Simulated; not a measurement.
# Decaying states in the gap of SrZrO3

Aim: the decay constants that govern tunnelling through SrZrO3.

Program: an electronic-structure code. Level of theory: PBE DFT, plane waves, PAW files, in the first sound run; inputs show where later runs differ. Results are calculated unless marked as measured.

## Step 1: Set-up

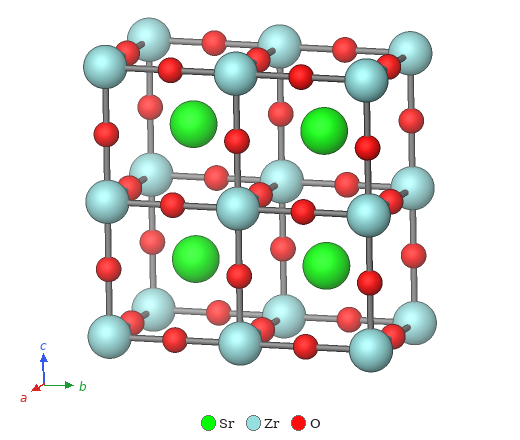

The starting structure, seen slightly off an axis (strontium green, zirconium light teal, oxygen red). 1×2×2 cells are drawn. Some periodic images of atoms are drawn too.

## Step 2: The bulk crystal and its band edges

The energy window and the wavevectors of the next steps follow from the band edges, so these are searched first, off the mesh as well.

Input file input.yaml:

```yaml
crystal:
  lattice:
    - [4.197594, 0.0, 0.0]
    - [0.0, 4.197594, 0.0]
    - [0.0, 0.0, 4.197594]
  atoms:
    - { symbol: Sr, position: [0.5, 0.5, 0.5] }
    - { symbol: Zr, position: [0.0, 0.0, 0.0] }
    - { symbol: O, position: [0.0, 0.5, 0.0] }
    - { symbol: O, position: [0.0, 0.0, 0.5] }
    - { symbol: O, position: [0.5, 0.0, 0.0] }
kpoints:
  mp_grid: { grid: [5, 5, 5] }
  band_path: { path: [VBM, CBM], npoints: 30 }
scf:
  occupations: { method: fixed }
hamiltonian:
  xc: pbe
output:
  eigenvalues: true
```

Launch:

```sh
$ dft run input.yaml --threads 2 --pin off --max-ram 4096MiB --backend cpu --events-out ev --progress --plain --runs-dir out
```

Numbers of over 12 decimals in the logs are rounded to 6 here.

What it wrote:

```text
Engine: dft, x86_64-unknown-linux-gnu
Pseudopotentials: kind: paw
Pseudopotential: Sr, paw, valence charge 10, recommended cutoff 420 eV (normal), Sr.paw
Pseudopotential: Zr, paw, valence charge 12, recommended cutoff 420 eV (normal), Zr.paw
Pseudopotential: O, paw, valence charge 6, recommended cutoff 420 eV (normal), O.paw
Functional definition: PBE
  parameter kappa = 0.804
  parameter beta = 0.066725
  exchange = pbe_x(kappa = kappa, mu = beta*pi^2/3)
  correlation = pbe_c(beta = beta)
Crystal: 5 atoms, lattice volume = 73.961 Å³
Basis set: ecut = 420 eV, 1419 PW (Γ)
Bands: 25, of which v1, the nominal top of the filled ones, is band 20 counted from 1 (19 counted from 0)
Symmetry: 48 space group operations
Space group: Pm-3m (ITA 221), of the structure as read, at distance tolerance 4.2e-5 Å
k-points: 10 of 125
Non-local potential: Sr, projectors of the file, l = 0: 3, l = 1: 2, l = 2: 2
Non-local potential: Zr, projectors of the file, l = 0: 3, l = 1: 2, l = 2: 2, l = 3: 2
Non-local potential: O, projectors of the file, l = 0: 2, l = 1: 2, l = 2: 1
PAW form: soft (Blöchl's): semilocal exchange-correlation on the pseudo side does not see the compensation charge
PAW one-centre angular grid: Sr, 110 points (default); XC on 64 Gauss nodes
PAW one-centre angular grid: Zr, 590 points (default); XC on 64 Gauss nodes
PAW one-centre angular grid: O, 110 points (default); XC on 64 Gauss nodes
Initial density: superposition of atomic densities (neutral atoms: chi_scale 0, normalization atom), corrected by the library's trained network
Initial wavefunctions: pseudopotential atomic-orbital guess
Functional: x = pbe(κ = 0.804, μ = 0.219515), c = pbe(β = 0.066725)
SCF iter   1: F=—  HF=-9439.145260 eV  |F-HF|=—  |Δ(HF+E_count)|=         —  Δρ=9.27e-4  dr2=7.29e-4  ethr=1.77e-3  ⟨swp⟩=5.0  Hψ=1118  notcnv=0  defer=17
preconditioner: auto → Resta (q_TF=auto, 2.463 Å⁻¹)  ε∞=3.6  [insulator: Δε(μ)=3.362 eV  Ē_g=16.132 eV  n_scr=18 (ndim 8)  ℏωp=25.9 eV  f_vac=0.003  ε∞_Penn≈3.6]
SCF iter   2: F=—  HF=-9439.147790 eV  |F-HF|=—  |Δ(HF+E_count)|=   2.53e-3  Δρ=4.19e-4  dr2=8.45e-5  ethr=1.82e-6  ⟨swp⟩=3.0  Hψ=641  notcnv=0  defer=27
SCF iter   3: F=—  HF=-9439.147880 eV  |F-HF|=—  |Δ(HF+E_count)|=   8.98e-5  Δρ=2.50e-4  dr2=2.47e-5  ethr=2.11e-7  ⟨swp⟩=2.1  Hψ=381  notcnv=0  defer=24
SCF iter   4: F=—  HF=-9439.147891 eV  |F-HF|=—  |Δ(HF+E_count)|=   1.10e-5  Δρ=9.84e-5  dr2=5.12e-6  ethr=6.18e-8  ⟨swp⟩=2.0  Hψ=360  notcnv=0  defer=24
SCF iter   5: F=—  HF=-9439.147896 eV  |F-HF|=—  |Δ(HF+E_count)|=   5.60e-6  Δρ=4.27e-5  dr2=1.02e-6  ethr=1.28e-8  ⟨swp⟩=2.4  Hψ=345  notcnv=0  defer=25
SCF iter   6: F=-9439.147898 eV  HF=-9439.147898 eV  |F-HF|=6.06e-8  |Δ(HF+E_count)|=   1.44e-6  Δρ=9.67e-6  dr2=6.72e-8  ethr=2.50e-10  ⟨swp⟩=7.8  Hψ=1243  notcnv=0
SCF 1 converged in 6 iterations: F = -9439.147898 eV  dr2 = 6.72e-8
  greatest PAW one-centre occupation: 0.995 electrons in one spin orbital (limit 2), on the Zr atom at site 1 (counted from 0), in its partial waves of l = 0
NSCF: frozen V_eff on 20 k-points
NSCF: frozen V_eff on 20 k-points
[...]
SCF converged after 6 iterations
Free energy (F): -9439.147898 eV
Harris-Foulkes:  -9439.147898 eV  (|F-HF|=6.06e-8)
Internal energy: -9439.147898 eV  (E = F + TS)
E sigma→0 (E₀):  -9439.147898 eV
Fermi energy:    8.495623 eV
--- Per-component energies (eV) ---
  E_band       = -191.389673
  E_kinetic    = 1104.986656
  E_local      = -2336.963558  (includes V_loc(G=0)·N_el)
  E_nonlocal   = 420.352354
  E_hartree    = 742.553932
  E_xc         = -559.412866
  E_vxc        = -639.301520  (∫ρ·V_xc dr)
  E_paw        = -6120.908252  (= ΣΔE_a)
  E_vpaw       = -225.571802  (= ΣTr[D̂ρ^β])
  E_aug_tail   = 0.007365  (compensation charges beyond the density's cutoff)
  E_ewald      = -2689.763529
  E_smearing   = -0.000000  (= −TS)
  E_closure    = -0.000000  (closes the sum)
  Σ components = -9439.147898   (vs F -9439.147898, Δ=0.00e0)
--- Band table (eV; the first three rows and the last of 10) ---
  k-point 0: bands = [... 16 lower, 7.6480, 8.2640, 8.2640, 8.2640, 11.8765, 11.8765, 11.8765, 12.9459, ... 1 higher]
  k-point 1: bands = [... 16 lower, 7.3215, 7.4249, 8.1838, 8.1838, 11.9974, 12.6597, 12.6597, 13.6831, ... 1 higher]
  k-point 2: bands = [... 16 lower, 6.8650, 7.1101, 8.1205, 8.1205, 12.2256, 13.9819, 13.9819, 14.6470, ... 1 higher]
  k-point 9: bands = [... 16 lower, 5.4002, 8.3822, 8.3822, 8.4956, 14.4742, 14.6936, 14.6936, 15.4830, ... 1 higher]
```

Run time: 4 s. Hardware: 2 threads of Intel Xeon 6975P-C (Granite Rapids), shared host; peak memory 0.37 GiB.

Reading the cycles: dr2 is the Hartree energy of the density residual (eV), the measure of convergence; HF is the Harris–Foulkes estimate of the energy, which meets the free energy F at convergence.

This step gave:

* free energy: -9439.1479 eV
* Fermi energy: 8.496 eV
* gap on the k-mesh: 3.381 eV
* gap on path: 3.281 eV, by band count; negative where bands overlap
* direct gap on path: 3.613 eV
* edge places on path: 0, 1.296 1/A along the path

The electronic bands at the labelled points (eV, zero at the Fermi level (highest filled level under fixed occupations); # counts the bands kept):

```tsv
point	#6	#7	#8	#9	#10	#11	#12	#13
VBM	-3.21	0.10	0.10	0.10	6.10	6.10	6.10	7.05
CBM	-0.85	-0.23	-0.23	-0.23	3.38	3.38	3.38	4.45
```

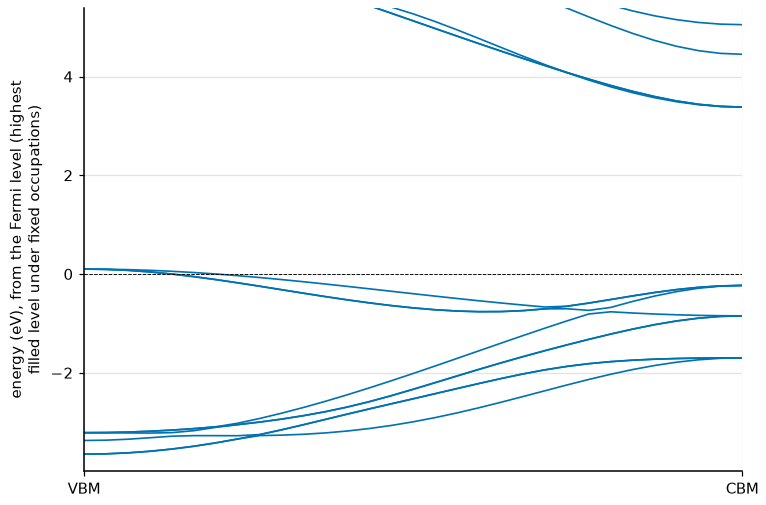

Electronic bands along the path.

The searched edges give 3.28 eV, under the 3.38 eV of the mesh, which misses an edge.

## Step 3: Decaying states in the gap, plane (111), k-mesh 9×9×9

This step: PBE DFT, plane waves, PAW files; complex bands by layer matching along the plane's normal.

The same crystal is laid in a cell whose first two vectors span the (111) plane (indices of the standard conventional cell, whose axes can be ordered otherwise than in the bulk input). At fixed energy and wavevector in the plane the solver finds all kz, real and complex. A few wavevectors are listed, (0, 0) and (0.5, 0) in units of the plane's reciprocal vectors; the slowest state needn't be among them.

Input file input.yaml:

```yaml
crystal:
  lattice:
    - [5.9362943641, 0.0, 0.0]
    - [2.9681471821, 5.1409817237, 0.0]
    - [0.0, 3.4273211491, 2.4234820258]
  atoms:
    - { symbol: Sr, position: [0.5, 0.0, 0.5] }
    - { symbol: Zr, position: [0.0, 0.0, 0.0] }
    - { symbol: O, position: [0.5, 0.5, 0.5] }
    - { symbol: O, position: [0.0, 0.0, 0.5] }
    - { symbol: O, position: [0.0, 0.5, 0.5] }
kpoints:
  mp_grid: { grid: [9, 9, 9] }
scf:
  occupations: { method: fixed }
hamiltonian:
  xc: pbe
output:
  eigenvalues: true
  transmission:
    leads: [[0, 0]]
    kpoints: [[0.0, 0.0], [0.5, 0.0]]
    e_range: [-1.0, 4.28]
    de: 0.09
```

What it wrote:

```text
basis.fft_grid_basis auto: the FFT boxes are laid along the combinations [[1, -1, 1], [0, 1, -1], [0, 0, 1]] of the cell's own vectors, 4.198, 4.198 and 4.198 Å long. The dense box has 30×30×30 points. Along the cell's own vectors, as sized, it would have 40×40×30, 1.78 times as many. basis.fft_grid_basis: typed keeps the cell's own vectors: state it where this run's energies or levels are differenced outside the engine with another run's, or held beside a run that keeps those vectors.
[...]
Crystal: 5 atoms, lattice volume = 73.961 Å³
Basis set: ecut = 420 eV, 1419 PW (Γ), FFT grids on a1−a2+a3, a2−a3, a3
Bands: 25, of which v1, the nominal top of the filled ones, is band 20 counted from 1 (19 counted from 0)
Symmetry: 48 space group operations
[...]
k-points: 35 of 729
[...]
SCF iter   1: F=—  HF=-9439.146560 eV  |F-HF|=—  |Δ(HF+E_count)|=         —  Δρ=1.01e-3  dr2=7.94e-4  ethr=1.77e-3  ⟨swp⟩=5.2  Hψ=3926  notcnv=0  defer=64
[...]
SCF iter   6: F=-9439.149073 eV  HF=-9439.149073 eV  |F-HF|=1.17e-8  |Δ(HF+E_count)|=   2.49e-7  Δρ=3.53e-6  dr2=1.20e-8  ethr=2.50e-10  ⟨swp⟩=9.7  Hψ=3559  notcnv=0
SCF 1 converged in 6 iterations: F = -9439.149073 eV  dr2 = 1.20e-8
[...]
transmission: 6 of 12 steps passed
transmission: 12 of 12 steps passed
SCF converged after 6 iterations
Free energy (F): -9439.149073 eV
[...]
Internal energy: -9439.149073 eV  (E = F + TS)
E sigma→0 (E₀):  -9439.149073 eV
Fermi energy:    8.563484 eV
[...]
--- Band table (eV; the first three rows and the last of 35) ---
  k-point 0: bands = [... 16 lower, 7.6476, 8.2635, 8.2635, 8.2635, 11.8774, 11.8774, 11.8774, 12.9457, ... 1 higher]
  k-point 1: bands = [... 16 lower, 7.7303, 7.7484, 7.9298, 7.9298, 12.3769, 12.3994, 12.3994, 13.6441, ... 1 higher]
  k-point 2: bands = [... 16 lower, 6.7345, 7.7519, 7.7519, 8.0146, 13.3651, 13.3651, 13.4987, 14.7133, ... 1 higher]
  k-point 34: bands = [... 16 lower, 6.9889, 7.3621, 7.9179, 7.9865, 13.0958, 14.1681, 14.2974, 15.3576, ... 1 higher]
--- Transmission ---
  basis      : 265 plane waves across, 6 finite elements along
  points     : 2, as listed
  energies   : 59 from -1.000000 to 4.220000 eV about the Fermi level, 0.090000 eV apart; the leads are filled to 1.656949 eV, and channels, transmission and decay are at 1.700000 eV
  crystal 0  : Zr1Sr1O3, at the sites [0, 0], period 2.4235 Å: whole cells are its period
    offset         : up to 0.0000 Å between an atom of the period and one for which it stands
    channels       : 0.000000e0 a spin
    conductance    : none, the energies end too early or step too widely for 300 K: set another output.transmission.e_range or a lower de, or, where they end at an eighth of basis.ecutwfc, a higher one
    slowest decay  : 0.3295 /Å at (0.0000, 0.0000)
```

Wall time 1.8 min (2 threads); peak memory 0.82 GiB.

Numbers from this step:

| Property | Result |
| --- | --- |
| free energy | -9439.1491 eV |
| Fermi energy | 8.563 eV |
| gap on the k-mesh | 3.314 eV |
| level to which the leads are filled | 1.657 eV from the Fermi level |
| decay constant at the filling level, zone centre | 0.3295 Å⁻¹ |
| decay constant at the filling level, slowest listed point | 0.3295 Å⁻¹ |

K parallel (0, 0); values up to 1.5 1/Å, a degenerate pair printed once or twice; energies at which all values exceed this have no row. Im kz of the slowest decaying states against energy, zero at the highest filled level on the SCF mesh:

```tsv
energy (eV)	decay 1 (Å⁻¹)	decay 2 (Å⁻¹)	decay 3 (Å⁻¹)	decay 4 (Å⁻¹)
-1.000	0.188	0.255	0.350	0.583
-0.460	0.243	0.444	0.593	0.751
-0.010	0.182	0.215	0.321	0.506
0.530	0.276	0.309	0.331	0.388
0.980	0.312	0.334	0.415	0.433
1.520	0.329	0.336	0.469	0.473
1.970	0.320	0.326	0.475	0.492
2.510	0.275	0.297	0.398	0.504
2.960	0.199	0.220	0.336	0.502
3.500	0.272	0.489	0.510	0.521
4.040	0.178	0.401	0.463	0.494
```

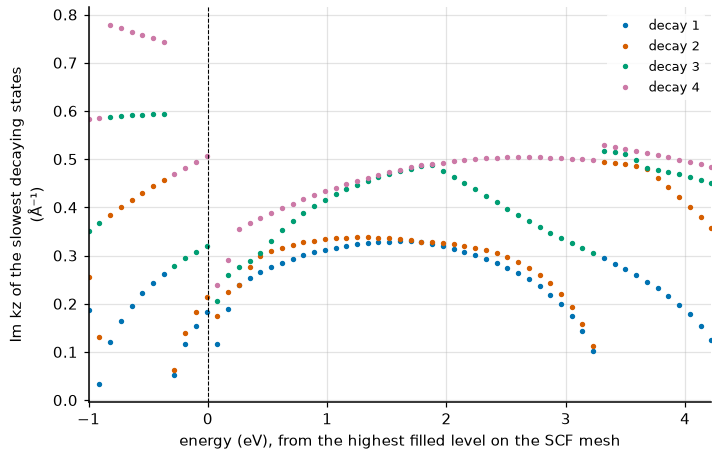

Im kz of the slowest decaying states, plotted against energy.

K parallel (0.5, 0); values up to 1.5 1/Å, a degenerate pair printed once or twice; energies at which all values exceed this have no row. The Im kz of the slowest decaying states by energy, zero at the highest filled level on the SCF mesh:

```tsv
energy (eV)	decay 1 (Å⁻¹)	decay 2 (Å⁻¹)	decay 3 (Å⁻¹)	decay 4 (Å⁻¹)
-1.000	0.0272	0.150	0.464	0.615
-0.460	0.125	0.254	0.267	0.547
-0.010	0.113	0.258	0.281	0.309
0.530	0.358	0.385	0.397	0.456
0.980	0.403	0.437	0.438	0.495
1.520	0.426	0.462	0.480	0.519
1.970	0.422	0.471	0.502	0.528
2.510	0.388	0.468	0.519	0.527
2.960	0.330	0.455	0.518	0.524
3.500	0.189	0.426	0.496	0.523
4.040	0.375	0.460	0.475	0.512
```

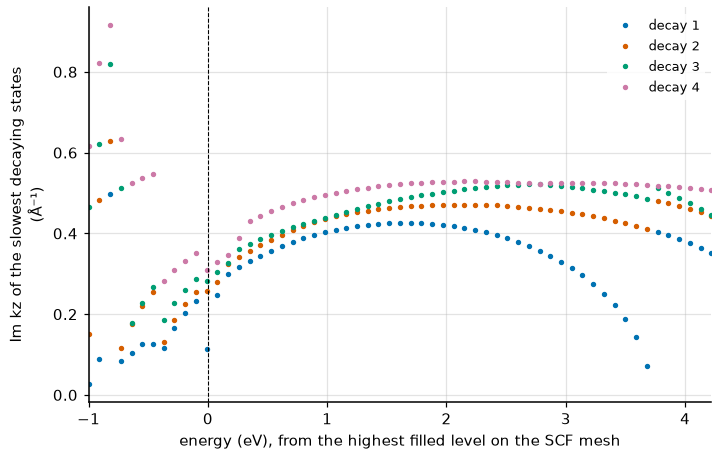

Im kz of the slowest decaying states against energy.

At the listed wavevectors the last open channel is at -0.01 eV and the next at +3.32 eV on the grid. At +1.70 eV, the grid energy nearest the filling level (the middle of the gap on the SCF mesh), the slowest state at the listed wavevectors decays with κ = 0.330 Å⁻¹, its amplitude falling by e over 3.0 Å. Through 1 nm of this crystal that state's transmission falls by exp(−2 × 0.330 Å⁻¹ × 10 Å) = 0.0014.

## Step 4: Decay over the two-dimensional zone, plane (111), k-mesh 9×9×9

The listed points could miss the slowest state, so one energy near mid-gap is solved on a mesh of 22×22.

Edit input.yaml of step 3 so:

```diff
@@ -19,6 +19,2 @@
   eigenvalues: true
-  transmission:
-    leads: [[0, 0]]
-    kpoints: [[0.0, 0.0], [0.5, 0.0]]
-    e_range: [-1.0, 4.28]
-    de: 0.09
+  transmission: { leads: [[0, 0]], kmesh: [22, 22], e_range: [1.64, 1.65], de: 0.05 }
```

What it wrote:

```text
[...]
Crystal: 5 atoms, lattice volume = 73.961 Å³
Basis set: ecut = 420 eV, 1419 PW (Γ), FFT grids on a1−a2+a3, a2−a3, a3
Bands: 25, of which v1, the nominal top of the filled ones, is band 20 counted from 1 (19 counted from 0)
Symmetry: 48 space group operations
[...]
k-points: 35 of 729
[...]
SCF iter   1: F=—  HF=-9439.146560 eV  |F-HF|=—  |Δ(HF+E_count)|=         —  Δρ=1.01e-3  dr2=7.94e-4  ethr=1.77e-3  ⟨swp⟩=5.2  Hψ=3926  notcnv=0  defer=64
[...]
SCF iter   6: F=-9439.149073 eV  HF=-9439.149073 eV  |F-HF|=1.17e-8  |Δ(HF+E_count)|=   2.49e-7  Δρ=3.53e-6  dr2=1.20e-8  ethr=2.50e-10  ⟨swp⟩=9.7  Hψ=3559  notcnv=0
SCF 1 converged in 6 iterations: F = -9439.149073 eV  dr2 = 1.20e-8
[...]
transmission: 36 of 312 steps passed
transmission: 66 of 312 steps passed
[...]
transmission: 312 of 312 steps passed
SCF converged after 6 iterations
Free energy (F): -9439.149073 eV
[...]
Internal energy: -9439.149073 eV  (E = F + TS)
E sigma→0 (E₀):  -9439.149073 eV
Fermi energy:    8.563484 eV
[...]
--- Band table (eV; the first three rows and the last of 35) ---
  k-point 0: bands = [... 16 lower, 7.6476, 8.2635, 8.2635, 8.2635, 11.8774, 11.8774, 11.8774, 12.9457, ... 1 higher]
  k-point 1: bands = [... 16 lower, 7.7303, 7.7484, 7.9298, 7.9298, 12.3769, 12.3994, 12.3994, 13.6441, ... 1 higher]
  k-point 2: bands = [... 16 lower, 6.7345, 7.7519, 7.7519, 8.0146, 13.3651, 13.3651, 13.4987, 14.7133, ... 1 higher]
  k-point 34: bands = [... 16 lower, 6.9889, 7.3621, 7.9179, 7.9865, 13.0958, 14.1681, 14.2974, 15.3576, ... 1 higher]
--- Transmission ---
  basis      : 265 plane waves across, 6 finite elements along
  points     : 52, standing for a mesh of 22 x 22
  energies   : 1 from 1.640000 to 1.640000 eV about the Fermi level; the leads are filled to 1.656949 eV, and channels, transmission and decay are at 1.640000 eV
  crystal 0  : Zr1Sr1O3, at the sites [0, 0], period 2.4235 Å: whole cells are its period
[...]
channels       : 0.000000e0 a spin
    conductance    : none, crystal 0 has no channel at the energies, or these end too early or step too widely for 300 K: set another output.transmission.e_range or a lower de, or, where they end at an eighth of basis.ecutwfc, a higher one
    slowest decay  : 0.3295 /Å at (0.0000, 0.0000)
```

Run time: 96 s. Hardware: 2 threads; peak memory 0.56 GiB; 2 min of CPU time.

Numbers from this step:

```yaml
least_decay_constant_on_the_mesh: 0.3295 Å⁻¹
```

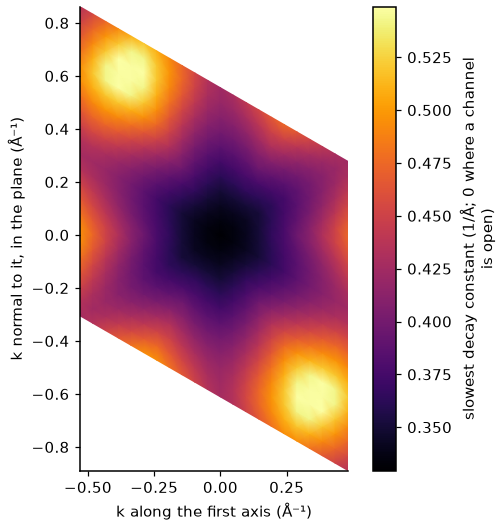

Slowest decay constant (1/Å; 0 where a channel is open) over k1 and k2. At 1.6400 eV from the Fermi level.

The least value on the mesh is 0.330 Å⁻¹ at +1.64 eV. At that energy the listed points give about 0.329 Å⁻¹ by interpolation, so the mesh holds no clearly slower state.

(Continued in part 2 of 3.)

[Logs are printed without paths, hosts, clocks, repeated set-up lines and the standing remarks that a program may print on its own settings, such as how far it seeks lower states.]

[Hosts, paths, dates, database ids (printed as entryN), source tags and the programs' standing remarks are cut or masked in the printed files.]
